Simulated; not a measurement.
# Force difference against the spacing of support functions in SnP3(010) slab with F (97 atoms)

The cell holds 97 atoms: 24 Sn, 72 P and 1 F. Cell: a = 14.757 Å, b = 10.512 Å, c = 28.602 Å, α = 90.0°, β = 90.0°, γ = 90.0°. It derives from SnP3 (R-3m, COD entry). R-3m (COD entry) SnP3 (cell 7.378, 7.378, 10.51, 90, 90, 120), (010) slab of 2 repeat layers, 2 x 1 surface cells, 16 Å of vacuum; 1 F on top sites; displaced by a Gaussian of 0.03 Å. Regions: slab, 96 atoms (24 Sn and 72 P); F adsorbates, 1 atom (1 F). Vacuum lies along c.

Calculated with an electronic-structure code: Kohn-Sham DFT, PBE+D3(BJ), PAW (set soft_2), localised support functions (medium), with the spacing typed; the reference is Kohn-Sham DFT, PBE+D3(BJ), PAW (set soft_2), plane waves, cutoff 420 eV, Γ point, fermi-dirac smearing of 0.05 eV, with an r.m.s. force component of 0.613 eV/Å.

| spacing (Å) | r.m.s. force difference (meV/Å) | time |
| --- | --- | --- |
| 0.209 | 0.623 | 7.1 min |
| 0.236 | 0.688 | 6.7 min |
| 0.272 | ? | ? |
| 0.327 | 6.519 | 5.4 min |

**Question.** Fit a power law of the spacing to the rows given and interpolate to the withheld row.

Worked fit:

A power law y = A x^b is a line in u = ln x and v = ln y.

| u = ln x | v = ln y |
| --- | --- |
| -1.56542 | -0.473209 |
| -1.44392 | -0.373966 |
| -1.11780 | 1.87472 |

With n = 3: mean u = -1.37571, mean v = 0.342515, Σ(u − ū)² = 0.10716, Σ(u − ū)(v − v̄) = 0.59880. Slope b = 0.59880 / 0.10716 = 5.5878; intercept a = v̄ − b ū = 8.0297.

At the withheld row u = -1.302, v = a + b u = 0.7547, and y = exp(v).

Prediction at 0.272: 2.127 meV/Å. The run gave 2.107 meV/Å, so the fit is high by 0.020 meV/Å (0.94 % of the value).

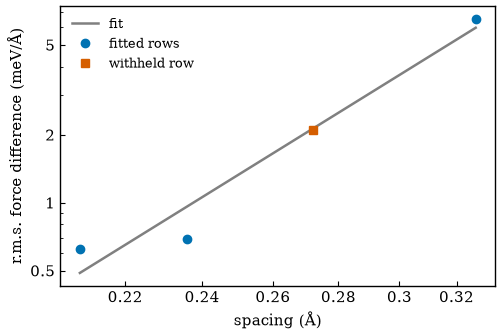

The fit, the rows that it rests on and the withheld row.

The fitted exponent is 5.6. Between neighbouring rows, the withheld one included, the exponents are 0.82, 7.9 and 6.1, so one power law doesn't hold over the range: the values level off at a floor. Among the rows given, the largest relative miss of the fit is at 0.236, by 0.27 meV/Å (40 %).

Limits: The difference holds the reference's own basis error, which sets a floor under it.

Measured cost of this study's runs, whether or not they are used above (Sn24P72F, 97 atoms, k-mesh 1×1×1), all on 4 threads of Arm Neoverse N1, shared host:

| run | level | cutoff | runs | wall time |
| --- | --- | --- | --- | --- |
| SCF and DOS | PBE+D3(BJ) | 420 eV | 1 | 3 min |
| SCF (altered settings) | PBE+D3(BJ), medium-accuracy support functions | 631 eV | 3 | 5.4 to 6.7 min each |
| SCF | PBE+D3(BJ), medium-accuracy support functions | 631 eV | 1 | 7.1 min |

[Hosts, paths, dates, database ids (printed as entryN), source tags and the programs' standing remarks are cut or masked in the printed files.]
